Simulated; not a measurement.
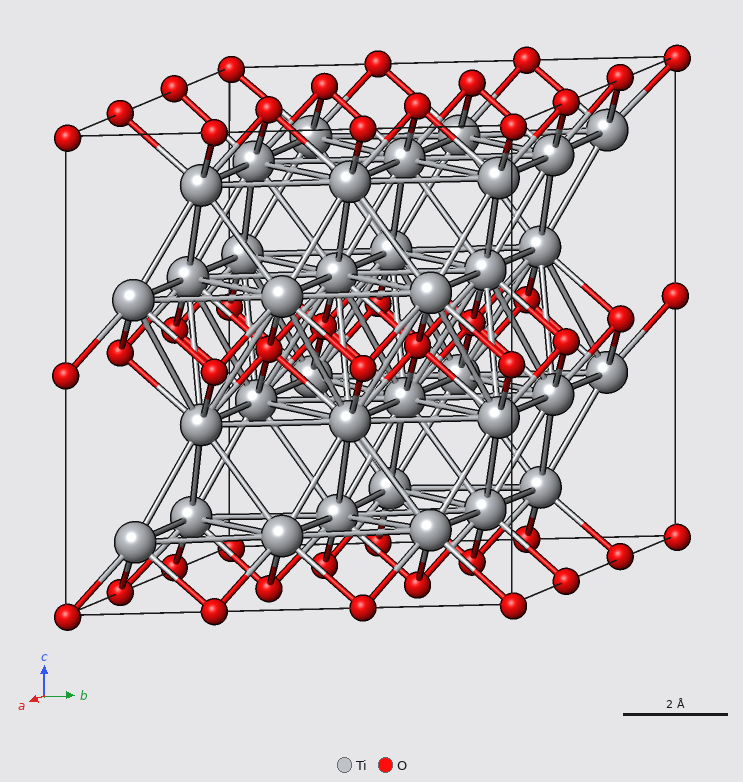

**Figure 1.** The structure as given in the input (ball-and-stick view of the cell of the calculation, seen slightly off an axis). An atom can appear more than once, as a periodic image.

Geometry relaxation of Ti$_{35}$O$_{18}$ (part 1 of 5)

System: Ti$_{35}$O$_{18}$ (defect cell, 53 atoms in the cell).
Method: DFT PBE, scalar-relativistic, plane waves, PAW, spin-polarised.

The structure derives from an entry of the Crystallography Open Database.

The input:
```yaml
crystal:
  lattice:
    - [8.7582, 0.0, 0.0]
    - [-4.3791, 7.584824, 0.0]
    - [0.0, 0.0, 9.426]
  atoms:
    - { symbol: Ti, position: [0.222222, 0.111111, 0.63937] }
    - { symbol: Ti, position: [0.2228345168, 0.441628051, 0.1437219162] }
    - { symbol: Ti, position: [0.222222, 0.444444, 0.63937] }
    - { symbol: Ti, position: [0.226314556, 0.7805866556, 0.138202013] }
    - { symbol: Ti, position: [0.222222, 0.777778, 0.63937] }
    - { symbol: Ti, position: [0.5541394697, 0.1179104034, 0.1377909323] }
    - { symbol: Ti, position: [0.555556, 0.111111, 0.63937] }
    - { symbol: Ti, position: [0.5545412451, 0.4451424979, 0.1347140025] }
    - { symbol: Ti, position: [0.555556, 0.444444, 0.63937] }
    - { symbol: Ti, position: [0.555556, 0.777778, 0.13937] }
    - { symbol: Ti, position: [0.555556, 0.777778, 0.63937] }
    - { symbol: Ti, position: [0.8926683832, 0.116460869, 0.1344914079] }
    - { symbol: Ti, position: [0.888889, 0.111111, 0.63937] }
    - { symbol: Ti, position: [0.888889, 0.444444, 0.13937] }
    - { symbol: Ti, position: [0.888889, 0.444444, 0.63937] }
    - { symbol: Ti, position: [0.8780701845, 0.7730954277, 0.142341559] }
    - { symbol: Ti, position: [0.888889, 0.777778, 0.63937] }
    - { symbol: Ti, position: [0.1100073773, 0.2246876454, 0.3656697459], spin: 0.5 }
    - { symbol: Ti, position: [0.1126461439, 0.2240716613, 0.8672692584] }
    - { symbol: Ti, position: [0.111111, 0.555556, 0.36063] }
    - { symbol: Ti, position: [0.111111, 0.555556, 0.86063] }
    - { symbol: Ti, position: [0.1095818583, 0.8864337845, 0.3588175901], spin: 0.5 }
    - { symbol: Ti, position: [0.1061159869, 0.8859789505, 0.8641770706] }
    - { symbol: Ti, position: [0.4478290273, 0.2246282134, 0.3638932942], spin: 0.5 }
    - { symbol: Ti, position: [0.4477006178, 0.2187845779, 0.8623712471] }
    - { symbol: Ti, position: [0.444444, 0.555556, 0.36063] }
    - { symbol: Ti, position: [0.444444, 0.555556, 0.86063] }
    - { symbol: Ti, position: [0.444444, 0.888889, 0.36063] }
    - { symbol: Ti, position: [0.444444, 0.888889, 0.86063] }
    - { symbol: Ti, position: [0.777778, 0.222222, 0.36063] }
    - { symbol: Ti, position: [0.777778, 0.222222, 0.86063] }
    - { symbol: Ti, position: [0.777778, 0.555556, 0.36063] }
    - { symbol: Ti, position: [0.777778, 0.555556, 0.86063] }
    - { symbol: Ti, position: [0.777778, 0.888889, 0.36063] }
    - { symbol: Ti, position: [0.777778, 0.888889, 0.86063] }
    - { symbol: O, position: [0.0030750224, 0.0054557742, -0.0034479517], spin: 0.5 }
    - { symbol: O, position: [0.0, 0.0, 0.5] }
    - { symbol: O, position: [0.0, 0.333333, 0.0] }
    - { symbol: O, position: [0.0, 0.333333, 0.5] }
    - { symbol: O, position: [0.0, 0.666667, 0.0] }
    - { symbol: O, position: [0.0, 0.666667, 0.5] }
    - { symbol: O, position: [0.3305739206, -0.0024067257, 0.0034999236], spin: 0.5 }
    - { symbol: O, position: [0.333333, 0.0, 0.5] }
    - { symbol: O, position: [0.3310378948, 0.3347834835, 0.0005327261], spin: 0.5 }
    - { symbol: O, position: [0.333333, 0.333333, 0.5] }
    - { symbol: O, position: [0.333333, 0.666667, 0.0] }
    - { symbol: O, position: [0.333333, 0.666667, 0.5] }
    - { symbol: O, position: [0.666667, 0.0, 0.0] }
    - { symbol: O, position: [0.666667, 0.0, 0.5] }
    - { symbol: O, position: [0.666667, 0.333333, 0.0] }
    - { symbol: O, position: [0.666667, 0.333333, 0.5] }
    - { symbol: O, position: [0.666667, 0.666667, 0.0] }
    - { symbol: O, position: [0.666667, 0.666667, 0.5] }
magnetization:
  spin_polarized: true
basis:
  ecutwfc: 420
  fft_grid_basis: typed
kpoints:
  mp_grid: { grid: [3, 3, 1] }
hamiltonian:
  xc: pbe
  pseudopotentials: { kind: paw }
scf:
  occupations: { method: gaussian, width: 0.05 }
output:
  forces: true
  stress: false
  eigenvalues: false
  bader: false
  write_density: false
  volumetric_format: npy
  populations: true
relax:
  adjacent_minimum: "off"
  max_steps: 30
  f_tol: 0.05
```

Hardware: 8 threads of Arm Neoverse V2, 24 GiB of memory available, shared host.

Launched with:
```bash
dft run input.yaml --threads 8 --pin off --max-ram 16384MiB --backend cpu --events-out ev --progress --plain --runs-dir out
```

Output:
```
settings of this run that can trade accuracy for cost: output.eigenvalues: false. Do not mix this run's numbers with those of runs without the same settings; the input reference describes each key
Engine: dft, aarch64-unknown-linux-gnu
Pseudopotentials: kind: paw
Pseudopotential: Ti, paw, valence charge 12, recommended cutoff 420 eV (normal), Ti.paw
Pseudopotential: O, paw, valence charge 6, recommended cutoff 420 eV (normal), O.paw
Functional definition: PBE
  parameter kappa = 0.804
  parameter beta = 0.06672455060314922
  exchange = pbe_x(kappa = kappa, mu = beta*pi^2/3)
  correlation = pbe_c(beta = beta)
Crystal: 53 atoms, lattice volume = 626.164 Å³
Basis set: ecut = 420 eV, 12253 PW (Γ), exchange–correlation on 120×120×128 points (8 copies of the dense FFT grid, shifted against one another)
Bands: 319, of which v1, the nominal top of the filled ones, is band 264 counted from 1 (263 counted from 0)
Symmetry: 1 space group operations
Space group: P1 (ITA 1), of the structure as read, at distance tolerance 8.6e-5 Å
Magnetic group: BNS 1.1 (UNI 1), of the structure as read, at distance tolerance 8.6e-5 Å
k-points: 5 of 9 (time reversal used)
Non-local potential: Ti, projectors of the file, l = 0: 3, l = 1: 2, l = 2: 3, l = 3: 1
Non-local potential: O, projectors of the file, l = 0: 2, l = 1: 2, l = 2: 1
PAW form: soft (Blöchl's): semilocal exchange-correlation on the pseudo side does not see the compensation charge
PAW one-centre angular grid: Ti, 590 points (default); XC on 64 Gauss nodes
PAW one-centre angular grid: O, 110 points (default); XC on 64 Gauss nodes
Initial density: superposition of atomic densities (chi_scale 0.1, normalization cell, long waves kept (reshape's long-wave potential 0.23 eV rms))
Starting moments: Σ|m| = 3 μB on 6 of 53 sites
Initial wavefunctions: pseudopotential atomic-orbital guess
Functional: x = pbe(κ = 0.804, μ = 0.2195149727645171), c = pbe(β = 0.06672455060314922)
SCF iter   1: F=—  HF=-97833.320078 eV  |F-HF|=—  |Δ(HF+E_count)|=         —  Δρ=1.02e-1 (↑1.02e-1 ↓9.65e-2)  dr2=5.26e2  dr2_m=3.61e-1  M=1.173 μB ∫|m|=1.994 μB  β_m=0.30  ethr=3.10e-3  ⟨swp⟩=6.1  Hψ=12778  notcnv=0
Mixer restart at iter 1: flushing history
preconditioner: auto → Kerker (q_TF=auto, 2.652 Å⁻¹)  [metal: Δε(μ)=0.015 eV  Ē_g=6.270 eV  σ=0.050 eV  W_gap=0.17  n_scr=210 (ndim 8)  ℏωp=23.4 eV  f_vac=0.000  D(μ)=26.54/eV (n_scr^D=212)]
spin=Collinear: Kerker preconditioning applied to the charge; magnetization (m = ρ↑ − ρ↓) channel mixes plain (no charge-response kernel on spin).
SCF iter   2: F=—  HF=-97779.550694 eV  |F-HF|=—  |Δ(HF+E_count)|=    5.38e1  Δρ=3.78e-2 (↑3.78e-2 ↓3.36e-2)  dr2=1.35e2  dr2_m=2.43e-1  M=0.401 μB ∫|m|=1.980 μB  β_m=0.37  ethr=3.10e-3  ⟨swp⟩=4.0  Hψ=6064  notcnv=0  defer=456
SCF iter   3: F=—  HF=-97761.533625 eV  |F-HF|=—  |Δ(HF+E_count)|=    1.80e1  Δρ=2.37e-2 (↑2.33e-2 ↓2.37e-2)  dr2=5.79e1  dr2_m=1.16e-1  M=0.480 μB ∫|m|=1.664 μB  β_m=0.58  ethr=3.10e-3  ⟨swp⟩=2.4  Hψ=4878  notcnv=0  defer=455
SCF iter   4: F=—  HF=-97750.932356 eV  |F-HF|=—  |Δ(HF+E_count)|=    1.06e1  Δρ=1.16e-2 (↑1.15e-2 ↓1.16e-2)  dr2=6.30e0  dr2_m=5.42e-3  M=0.411 μB ∫|m|=1.133 μB  β_m=0.57  ethr=3.10e-3  ⟨swp⟩=3.9  Hψ=6604  notcnv=0  defer=470
SCF iter   5: F=—  HF=-97750.211048 eV  |F-HF|=—  |Δ(HF+E_count)|=   7.21e-1  Δρ=8.44e-3 (↑8.01e-3 ↓8.44e-3)  dr2=3.30e0  dr2_m=6.87e-3  M=0.548 μB ∫|m|=0.987 μB  β_m=0.53  ethr=1.19e-3  ⟨swp⟩=3.5  Hψ=4479  notcnv=0  defer=473
SCF iter   6: F=—  HF=-97750.034609 eV  |F-HF|=—  |Δ(HF+E_count)|=   1.76e-1  Δρ=3.19e-3 (↑3.13e-3 ↓3.19e-3)  dr2=3.55e-1  dr2_m=3.13e-3  M=0.433 μB ∫|m|=0.917 μB  β_m=0.65  ethr=6.26e-4  ⟨swp⟩=2.6  Hψ=3712  notcnv=0  defer=473
SCF iter   7: F=—  HF=-97750.078330 eV  |F-HF|=—  |Δ(HF+E_count)|=         —  Δρ=1.94e-3 (↑1.94e-3 ↓1.82e-3)  dr2=1.45e-1  dr2_m=1.64e-3  M=0.398 μB ∫|m|=0.762 μB  β_m=0.65  ethr=6.73e-5  ⟨swp⟩=2.0  Hψ=4105  notcnv=0  defer=473
SCF iter   8: F=—  HF=-97750.086539 eV  |F-HF|=—  |Δ(HF+E_count)|=   8.21e-3  Δρ=1.24e-3 (↑1.24e-3 ↓1.19e-3)  dr2=8.62e-2  dr2_m=8.98e-4  M=0.367 μB ∫|m|=0.676 μB  β_m=0.59  ethr=2.75e-5  ⟨swp⟩=2.0  Hψ=3938  notcnv=0  defer=473
SCF iter   9: F=—  HF=-97750.082555 eV  |F-HF|=—  |Δ(HF+E_count)|=   3.98e-3  Δρ=6.18e-4 (↑6.08e-4 ↓6.18e-4)  dr2=1.79e-2  dr2_m=7.63e-4  M=0.356 μB ∫|m|=0.646 μB  β_m=0.79  ethr=1.63e-5  ⟨swp⟩=2.0  Hψ=3681  notcnv=0  defer=473
SCF iter  10: F=—  HF=-97750.085601 eV  |F-HF|=—  |Δ(HF+E_count)|=   3.05e-3  Δρ=6.64e-4 (↑6.64e-4 ↓6.39e-4)  dr2=2.10e-2  dr2_m=5.03e-4  M=0.309 μB ∫|m|=0.555 μB  β_m=0.79  ethr=3.40e-6  ⟨swp⟩=2.0  Hψ=4066  notcnv=0  defer=473
SCF iter  11: F=—  HF=-97750.085520 eV  |F-HF|=—  |Δ(HF+E_count)|=   8.03e-5  Δρ=4.22e-4 (↑3.60e-4 ↓4.22e-4)  dr2=4.36e-3  dr2_m=4.42e-4  M=0.286 μB ∫|m|=0.520 μB  β_m=0.81  ethr=3.40e-6  ⟨swp⟩=2.4  Hψ=3991  notcnv=0  defer=470
SCF iter  12: F=—  HF=-97750.086349 eV  |F-HF|=—  |Δ(HF+E_count)|=   8.29e-4  Δρ=3.51e-4 (↑3.08e-4 ↓3.51e-4)  dr2=2.70e-3  dr2_m=3.75e-4  M=0.263 μB ∫|m|=0.505 μB  β_m=0.86  ethr=8.27e-7  ⟨swp⟩=2.0  Hψ=4241  notcnv=0  defer=470
SCF iter  13: F=—  HF=-97750.087584 eV  |F-HF|=—  |Δ(HF+E_count)|=   1.23e-3  Δρ=3.39e-4 (↑3.39e-4 ↓3.35e-4)  dr2=2.92e-3  dr2_m=3.40e-4  M=0.234 μB ∫|m|=0.548 μB  β_m=0.86  ethr=5.12e-7  ⟨swp⟩=3.2  Hψ=5706  notcnv=0  defer=470
SCF iter  14: F=—  HF=-97750.088945 eV  |F-HF|=—  |Δ(HF+E_count)|=   1.36e-3  Δρ=3.87e-4 (↑3.24e-4 ↓3.87e-4)  dr2=3.61e-3  dr2_m=3.75e-4  M=0.215 μB ∫|m|=0.653 μB  β_m=0.88  ethr=5.12e-7  ⟨swp⟩=3.2  Hψ=5640  notcnv=0  defer=470
SCF iter  15: F=—  HF=-97750.089972 eV  |F-HF|=—  |Δ(HF+E_count)|=   1.03e-3  Δρ=3.75e-4 (↑3.41e-4 ↓3.75e-4)  dr2=3.72e-3  dr2_m=3.72e-4  M=0.202 μB ∫|m|=0.776 μB  β_m=0.31  ethr=5.12e-7  ⟨swp⟩=3.0  Hψ=4979  notcnv=0  defer=470
SCF iter  16: F=—  HF=-97750.090792 eV  |F-HF|=—  |Δ(HF+E_count)|=   8.20e-4  Δρ=3.26e-4 (↑2.58e-4 ↓3.26e-4)  dr2=1.34e-3  dr2_m=3.53e-4  M=0.199 μB ∫|m|=0.869 μB  β_m=0.80  ethr=5.12e-7  ⟨swp⟩=2.0  Hψ=4094  notcnv=0  defer=470
SCF iter  17: F=—  HF=-97750.092035 eV  |F-HF|=—  |Δ(HF+E_count)|=   1.24e-3  Δρ=2.73e-4 (↑2.16e-4 ↓2.73e-4)  dr2=6.88e-4  dr2_m=2.73e-4  M=0.187 μB ∫|m|=1.007 μB  β_m=0.90  ethr=2.54e-7  ⟨swp⟩=3.0  Hψ=5823  notcnv=0  defer=470
SCF iter  18: F=—  HF=-97750.093446 eV  |F-HF|=—  |Δ(HF+E_count)|=   1.41e-3  Δρ=2.44e-4 (↑2.27e-4 ↓2.44e-4)  dr2=1.59e-3  dr2_m=1.85e-4  M=0.165 μB ∫|m|=1.199 μB  β_m=0.17  ethr=1.30e-7  ⟨swp⟩=3.4  Hψ=6279  notcnv=0  defer=470
SCF iter  19: F=—  HF=-97750.094198 eV  |F-HF|=—  |Δ(HF+E_count)|=   7.52e-4  Δρ=1.81e-4 (↑1.81e-4 ↓1.28e-4)  dr2=5.40e-4  dr2_m=7.92e-5  M=0.135 μB ∫|m|=1.399 μB  β_m=0.93  ethr=1.30e-7  ⟨swp⟩=3.6  Hψ=6375  notcnv=0  defer=472
SCF iter  20: F=—  HF=-97750.094395 eV  |F-HF|=—  |Δ(HF+E_count)|=   1.97e-4  Δρ=2.13e-4 (↑2.13e-4 ↓1.29e-4)  dr2=1.00e-3  dr2_m=9.73e-5  M=0.077 μB ∫|m|=1.605 μB  β_m=0.96  ethr=1.02e-7  ⟨swp⟩=3.8  Hψ=6381  notcnv=0  defer=472
SCF iter  21: F=—  HF=-97750.094598 eV  |F-HF|=—  |Δ(HF+E_count)|=   2.03e-4  Δρ=1.42e-4 (↑1.42e-4 ↓1.11e-4)  dr2=5.94e-4  dr2_m=2.21e-5  M=0.079 μB ∫|m|=1.508 μB  β_m=0.88  ethr=1.02e-7  ⟨swp⟩=3.0  Hψ=5937  notcnv=0  defer=472
SCF iter  22: F=—  HF=-97750.094609 eV  |F-HF|=—  |Δ(HF+E_count)|=   1.11e-5  Δρ=1.10e-4 (↑1.10e-4 ↓7.77e-5)  dr2=2.58e-4  dr2_m=2.40e-5  M=0.048 μB ∫|m|=1.601 μB  β_m=0.94  ethr=1.02e-7  ⟨swp⟩=3.0  Hψ=5715  notcnv=0  defer=472
SCF iter  23: F=—  HF=-97750.094664 eV  |F-HF|=—  |Δ(HF+E_count)|=   5.52e-5  Δρ=6.92e-5 (↑6.75e-5 ↓6.92e-5)  dr2=1.66e-4  dr2_m=7.67e-6  M=0.047 μB ∫|m|=1.573 μB  β_m=0.87  ethr=4.89e-8  ⟨swp⟩=2.4  Hψ=5054  notcnv=0  defer=472
SCF iter  24: F=—  HF=-97750.094679 eV  |F-HF|=—  |Δ(HF+E_count)|=   1.56e-5  Δρ=5.34e-5 (↑5.34e-5 ↓3.66e-5)  dr2=5.86e-5  dr2_m=5.93e-6  M=0.034 μB ∫|m|=1.597 μB  β_m=0.93  ethr=3.14e-8  ⟨swp⟩=2.2  Hψ=3817  notcnv=0  defer=472
SCF iter  25: F=—  HF=-97750.094696 eV  |F-HF|=—  |Δ(HF+E_count)|=   1.70e-5  Δρ=3.95e-5 (↑3.95e-5 ↓3.06e-5)  dr2=3.99e-5  dr2_m=2.80e-6  M=0.026 μB ∫|m|=1.606 μB  β_m=0.93  ethr=1.11e-8  ⟨swp⟩=2.7  Hψ=4460  notcnv=0  defer=472
SCF iter  26: F=-97750.094690 eV  HF=-97750.094708 eV  |F-HF|=1.73e-5  |Δ(HF+E_count)|=   1.11e-5  Δρ=2.19e-5 (↑2.19e-5 ↓1.80e-5)  dr2=1.88e-5  dr2_m=1.96e-7  M=0.017 μB ∫|m|=1.605 μB  ethr=7.56e-9  ⟨swp⟩=2.0  Hψ=9384  notcnv=0
WARN: the starting moments were not kept: 2 of 6 ended reversed and 1 kept their direction, counting a site from 0.1 of the cell's largest site moment. The largest reversed, site 23 (counted from 0, in the order of the report's site_moments_mub), started with +0.5 μB and closes at -1.1e-1 μB in its sphere. The net magnetisation is 1.6e-2 μB in size, at most 0.1 of the 3 μB that the starting moments add up to as vectors. The SCF closed on another magnetic arrangement than the starting moments describe; that does not show which of the two is lower. To try another start: change the starting moments (crystal.atoms[].spin, magnetization.per_species, magnetization.initial_magnetization, or on a non-collinear deck that types none of these the spinor_matrix: blocks that start its atoms; where the total moment is fixed, keep their sum and leave initial_magnetization as it is; typed ones take the place of any that the run laid by itself, positive ones on a crystal's lanthanoids without a Hubbard term where scf.initial_density.shell_occupations: [] is typed); see also scf.mixing.spin_hold.
SCF 1 converged in 26 iterations: F = -97750.094690 eV  dr2 = 1.88e-5
  greatest PAW one-centre occupation: 0.999 electrons in one spin orbital (limit 2), on the Ti atom at site 18 (counted from 0), in its partial waves of l = 0
relax step   1: F+E_penalty+E_count = -97750.09469028 eV  Δ(F+E_penalty+E_count) = +0.000e0 eV  max|allowed force component| = 1.747e0 eV/Å  Δτ_max = 0.0000 Å  (26 SCF iters, dr2 threshold 6.25e-5 eV, accepted)
Initial density: handed on by an earlier stage of this run
Starting moments: Σ|m| = 3 μB on 6 of 53 sites; this step starts from the density that it was given
Initial wavefunctions: those handed on with the density
iter 1 solved again at ethr=1.01e-3 eV; its pass at ethr=3.10e-3 eV (dr2=5.32e0 eV) is discarded
```

Run time: the run behind this (53 atoms in its input) took 9.6 min of wall time on 8 threads of Arm Neoverse V2. The machine was shared with other jobs. The program was a development build.
